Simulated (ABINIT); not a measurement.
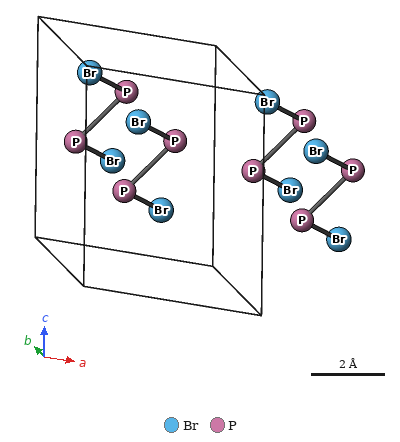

Fig. 1: The input geometry (ball-and-stick view of the cell of the calculation, repeated 2 × 2 × 1, seen slightly off an axis). An atom can appear more than once, as a periodic image. Near neighbours in the periodic cell (some may lie outside the picture): Br has 1 P at 2.28 Å; P has 1 Br at 2.28 Å and 1 P at 2.07 Å.

# Dielectric calculation, with input and output: PBr (part 1 of 3)

The run: dielectric calculation of PBr (P-1, 4 atoms in the cell). Method and program: Kohn-Sham DFT of a periodic cell, PBE, PseudoDojo NC SR PBE v0.4.1 standard, no spin polarisation (ABINIT 10.8.3).

The structure derives from a Materials Project entry. The geometry was changed: volume scaled by 1.04.

The program's output:
```
.Version 10.8.3 of ABINIT
 DATASET    1 : space group P-1 (#  2); Bravais aP (primitive triclinic)
================================================================================
 Values of the parameters that define the memory need for DATASET  1.
     intxc =       0    ionmov =       0      iscf =       7    lmnmax =       6
     lnmax =       6     mgfft =      48  mpssoang =       3    mqgrid =    3001
     natom =       4  nloc_mem =       1    nspden =       1   nspinor =       1
    nsppol =       1      nsym =       2    n1xccc =    2501    ntypat =       2
    occopt =       1   xclevel =       2
       mpw =        4115          nfft =       86400          nkpt =          36
================================================================================
================================================================================

 DATASET    2 : space group P-1 (#  2); Bravais aP (primitive triclinic)
================================================================================
 Values of the parameters that define the memory need for DATASET  2 (RF).
     intxc =       0      iscf =      -3    lmnmax =       6     lnmax =       6
     mgfft =      48  mpssoang =       3    mqgrid =    3001     natom =       4
  nloc_mem =       1    nspden =       1   nspinor =       1    nsppol =       1
      nsym =       2    n1xccc =    2501    ntypat =       2    occopt =       1
   xclevel =       2
      nfft =       86400          nkpt =          36
================================================================================
================================================================================

 DATASET    3 : space group P-1 (#  2); Bravais aP (primitive triclinic)
================================================================================
 Values of the parameters that define the memory need for DATASET  3 (RF).
     intxc =       0      iscf =       7    lmnmax =       6     lnmax =       6
     mgfft =      48  mpssoang =       3    mqgrid =    3001     natom =       4
  nloc_mem =       1    nspden =       1   nspinor =       1    nsppol =       1
      nsym =       2    n1xccc =    2501    ntypat =       2    occopt =       1
   xclevel =       2
      nfft =       86400          nkpt =          36
================================================================================
================================================================================

--------------------------------------------------------------------------------
------------- Echo of variables that govern the present computation ------------
--------------------------------------------------------------------------------
 -outvars: echo values of preprocessed input variables --------
            acell      9.4553420765E+00  1.0700550063E+01  1.2073543359E+01 Bohr
              amu      7.99040000E+01  3.09737620E+01
          chkprim           0
      chksymtnons           0
           diemac      6.00000000E+00
             ecut      1.80000000E+01 Hartree
           getddk1          0
           getddk2          0
           getddk3          2
           getwfk1          0
           getwfk2          1
           getwfk3          1
             iscf1          7
             iscf2         -3
             iscf3          7
              ixc          11
           jdtset        1    2    3
           kptopt1          1
           kptopt2          2
           kptopt3          2
         kptrlatt        4    0    0      0    4    0      0    0    4
          kptrlen      3.78213683E+01
            natom           4
            nband          12
           ndtset           3
            ngfft          40      45      48
             nkpt          36
             nqpt1          0
             nqpt2          1
             nqpt3          1
            nstep          80
             nsym           2
           ntypat           2
        optdriver1          0
        optdriver2          1
        optdriver3          1
           prtden           0
        prtebands           0
           prteig           0
            prtwf1          1
            prtwf2          1
            prtwf3          0
           rfelfd1          0
           rfelfd2          2
           rfelfd3          3
            rprim      1.0000000000E+00  0.0000000000E+00  0.0000000000E+00
                      -3.6901272120E-01  9.2942434420E-01  0.0000000000E+00
                      -1.1049387400E-01 -1.0367249900E-01  9.8845491390E-01
          spgroup           2
           tolsym      1.00000000E-06
           tolvrs1     1.00000000E-15
           tolvrs2     0.00000000E+00
           tolvrs3     1.00000000E-09
           tolwfr1     0.00000000E+00
           tolwfr2     1.00000000E-18
           tolwfr3     0.00000000E+00
            typat      1  1  2  2
           xangst      1.3734057968E+00  4.3390143013E+00  1.5330725809E+00
                       8.3466570282E-01  2.6147102514E-01  4.7822093521E+00
                       1.7155489172E+00  2.2116166385E+00  3.9904435103E+00
                       4.9252258246E-01  2.3888686879E+00  2.3248384227E+00
            xcart      2.5953608157E+00  8.1995486858E+00  2.8970873091E+00
                       1.5772895850E+00  4.9410862738E-01  9.0370659523E+00
                       3.2419176091E+00  4.1793497424E+00  7.5408453554E+00
                       9.3073279166E-01  4.5143075709E+00  4.3933079060E+00
             xred      6.6579800000E-01  8.5501300000E-01  2.4275600000E-01
                       3.3420200000E-01  1.4498700000E-01  7.5724400000E-01
                       6.4072000000E-01  4.9975700000E-01  6.3187100000E-01
                       3.5928000000E-01  5.0024300000E-01  3.6812900000E-01
            znucl       35.00000   15.00000

================================================================================

 chkinp: Checking input parameters for consistency, jdtset=   1.

 chkinp: Checking input parameters for consistency, jdtset=   2.

 chkinp: Checking input parameters for consistency, jdtset=   3.

================================================================================
== DATASET  1 ==================================================================

--- !DatasetInfo
iteration_state: {dtset: 1, }
dimensions: {natom: 4, nkpt: 36, mband: 12, nsppol: 1, nspinor: 1, nspden: 1, mpw: 4115, }
cutoff_energies: {ecut:  18.0, pawecutdg:  -1.0, }
electrons: {nelect:   2.40000000E+01, charge:   0.00000000E+00, occopt:   1.00000000E+00, tsmear:   1.00000000E-02, }
meta: {optdriver: 0, ionmov: 0, optcell: 0, iscf: 7, paral_kgb: 0, }
...

 Exchange-correlation functional for the present dataset will be:
  GGA: Perdew-Burke-Ernzerhof functional - ixc=11
  J.P.Perdew, K.Burke, M.Ernzerhof, PRL 77, 3865 (1996)

 Real(R)+Recip(G) space primitive vectors, cartesian coordinates (Bohr,Bohr^-1):
 R(1)=  9.4553421  0.0000000  0.0000000  G(1)=  0.1057603  0.0419904  0.0162265
 R(2)= -3.9486391  9.9453517  0.0000000  G(2)=  0.0000000  0.1005495  0.0105460
 R(3)= -1.3340526 -1.2516944 11.9341533  G(3)=  0.0000000  0.0000000  0.0837931
 Unit cell volume ucvol=  1.1222484E+03 bohr^3
 Angles (23,13,12)=  9.31862617E+01  9.63437860E+01  1.11654742E+02 degrees

 getcut: wavevector=  0.0000  0.0000  0.0000  ngfft=  40  45  48
         ecut(hartree)=     18.000   => boxcut(ratio)=   2.08178

--- Pseudopotential description ------------------------------------------------
- pspini: atom type   1  psp file is ./Br.upf
  35.00000   7.00000  171031                  znucl, zion, pspdat
12 -101130 2 -1 1098                          pspcod,pspxc,lmax,lloc,mmax
     nproj     2     2     2

- pspini: atom type   2  psp file is ./P.upf
  15.00000   5.00000  171031                  znucl, zion, pspdat
12 -101130 2 -1 1298                          pspcod,pspxc,lmax,lloc,mmax
     nproj     2     2     2

   9.45969353E+02                                ecore*ucvol(ha*bohr**3)
--------------------------------------------------------------------------------

================================================================================

--- !BeginCycle
iteration_state: {dtset: 1, }
solver: {iscf: 7, nstep: 80, nline: 4, wfoptalg: 0, }
tolerances: {tolvrs: 1.00E-15, }
...

     iter   Etot(hartree)      deltaE(h)  residm     vres2
 ETOT  1  -45.234133495780    -4.523E+01 4.060E-02 3.557E+01
 ETOT  2  -45.313056601504    -7.892E-02 8.811E-03 1.526E+01
 ETOT  3  -45.317413161033    -4.357E-03 3.899E-03 4.188E-01
 ETOT  4  -45.317551581755    -1.384E-04 1.313E-04 2.491E-02
 ETOT  5  -45.317560091884    -8.510E-06 1.925E-05 2.800E-03
 ETOT  6  -45.317560857534    -7.657E-07 1.251E-06 2.009E-04
 ETOT  7  -45.317560933938    -7.640E-08 2.435E-07 2.568E-05
 ETOT  8  -45.317560942398    -8.460E-09 2.127E-08 8.416E-07
 ETOT  9  -45.317560943100    -7.018E-10 3.997E-09 7.450E-08
 ETOT 10  -45.317560943183    -8.347E-11 3.535E-10 3.063E-09
 ETOT 11  -45.317560943193    -9.784E-12 6.181E-11 2.765E-10
 ETOT 12  -45.317560943194    -6.466E-13 5.540E-12 1.733E-11
 ETOT 13  -45.317560943194    -4.547E-13 9.415E-13 1.027E-12
 ETOT 14  -45.317560943194    -2.629E-13 8.430E-14 1.767E-13
 ETOT 15  -45.317560943194     7.176E-13 1.429E-14 1.460E-14
 ETOT 16  -45.317560943194     8.527E-14 1.281E-15 1.062E-15
 ETOT 17  -45.317560943194    -2.203E-13 2.171E-16 7.883E-17

 At SCF step   17       vres2   =  7.88E-17 < tolvrs=  1.00E-15 =>converged.

 Cartesian components of stress tensor (hartree/bohr^3)
  sigma(1 1)=  2.19775517E-05  sigma(3 2)= -2.23325589E-05
  sigma(2 2)=  4.14330937E-05  sigma(3 1)=  4.27396074E-06
  sigma(3 3)=  3.20683316E-05  sigma(2 1)=  1.48128267E-05

--- !ResultsGS
iteration_state: {dtset: 1, }
comment   : Summary of ground state results
lattice_vectors:
- [  9.4553421,   0.0000000,   0.0000000, ]
- [ -3.9486391,   9.9453517,   0.0000000, ]
- [ -1.3340526,  -1.2516944,  11.9341533, ]
lattice_lengths: [   9.45534,   10.70055,   12.07354, ]
lattice_angles: [ 93.186,  96.344, 111.655, ] # degrees, (23, 13, 12)
lattice_volume:   1.1222484E+03
convergence: {deltae: -2.203E-13, res2:  7.883E-17, residm:  2.171E-16, diffor: null, }
etotal    :  -4.53175609E+01
entropy   :   0.00000000E+00
fermie    :  -3.22204812E-02
cartesian_stress_tensor: # hartree/bohr^3
- [  2.19775517E-05,   1.48128267E-05,   4.27396074E-06, ]
- [  1.48128267E-05,   4.14330937E-05,  -2.23325589E-05, ]
- [  4.27396074E-06,  -2.23325589E-05,   3.20683316E-05, ]
pressure_GPa:  -9.3636E-01
xred      :
- [  6.6580E-01,   8.5501E-01,   2.4276E-01, Br]
- [  3.3420E-01,   1.4499E-01,   7.5724E-01, Br]
- [  6.4072E-01,   4.9976E-01,   6.3187E-01,  P]
- [  3.5928E-01,   5.0024E-01,   3.6813E-01,  P]
cartesian_forces: # hartree/bohr
- [ -2.30938614E-03,  -7.18028395E-03,   2.32858746E-03, ]
- [  2.30938614E-03,   7.18028395E-03,  -2.32858746E-03, ]
- [ -6.74813603E-03,  -4.49999364E-03,  -4.99675010E-03, ]
- [  6.74813603E-03,   4.49999364E-03,   4.99675010E-03, ]
force_length_stats: {min:   7.89379893E-03, max:   9.52653107E-03, mean:   8.71016500E-03, }
...

 Integrated electronic density in atomic spheres:
 ------------------------------------------------
 Atom  Sphere_radius  Integrated_density
    1        2.00000          4.20429960
    2        2.00000          4.20429960
    3        2.00000          2.69412862
    4        2.00000          2.69412862
================================================================================

 ----iterations are completed or convergence reached----

 Mean square residual over all n,k,spin=   50.400E-20; max=  21.713E-17
 reduced coordinates (array xred) for    4 atoms
       0.665798000000      0.855013000000      0.242756000000
       0.334202000000      0.144987000000      0.757244000000
       0.640720000000      0.499757000000      0.631871000000
       0.359280000000      0.500243000000      0.368129000000
 rms dE/dt=  4.5405E-02; max dE/dt=  6.3806E-02; dE/dt below (all hartree)
    1       0.021836035894      0.062291517001     -0.039858083464
    2      -0.021836035894     -0.062291517001      0.039858083464
    3       0.063805934505      0.018108065797      0.044996996330
    4      -0.063805934505     -0.018108065797     -0.044996996330

 cartesian coordinates (angstrom) at end:
    1      1.37340579682385     4.33901430128532     1.53307258094394
    2      0.83466570282272     0.26147102514054     4.78220935212440
    3      1.71554891719148     2.21161663854552     3.99044351032982
    4      0.49252258245509     2.38886868788034     2.32483842273851

 cartesian forces (hartree/bohr) at end:
    1     -0.00230938613504    -0.00718028395165     0.00232858746063
    2      0.00230938613504     0.00718028395165    -0.00232858746063
    3     -0.00674813602600    -0.00449999364316    -0.00499675009919
    4      0.00674813602600     0.00449999364316     0.00499675009919
 frms,max,avg= 5.0508556E-03 7.1802840E-03   0.000E+00  0.000E+00  0.000E+00 h/b

 cartesian forces (eV/Angstrom) at end:
    1     -0.11875340974542    -0.36922504611147     0.11974078160613
    2      0.11875340974542     0.36922504611147    -0.11974078160613
    3     -0.34700310630380    -0.23139897691868    -0.25694322093688
    4      0.34700310630380     0.23139897691868     0.25694322093688
 frms,max,avg= 2.5972544E-01 3.6922505E-01   0.000E+00  0.000E+00  0.000E+00 e/A
 length scales=  9.455342076535 10.700550063142 12.073543359004 bohr
              =  5.003551544800  5.662487233700  6.389043996100 angstroms
 Fermi (or HOMO) energy (hartree) =  -0.03222   Average Vxc (hartree)=  -0.24536
 Eigenvalues (hartree) for nkpt=  36  k points:
 kpt#   1, nband= 12, wtk=  0.01563, kpt=  0.0000  0.0000  0.0000 (reduced coord)
  -0.57971   -0.56669   -0.43013   -0.29545   -0.17250   -0.17157   -0.12606   -0.11194
  -0.11090   -0.08393   -0.07415   -0.05346
 prteigrs : prtvol=0 or 1, do not print more k-points.
```

The ABINIT run behind this (4 atoms in its input) took 11 min (wall time) on one thread of Arm Neoverse V1. The host was shared with other jobs, which can slow a run.
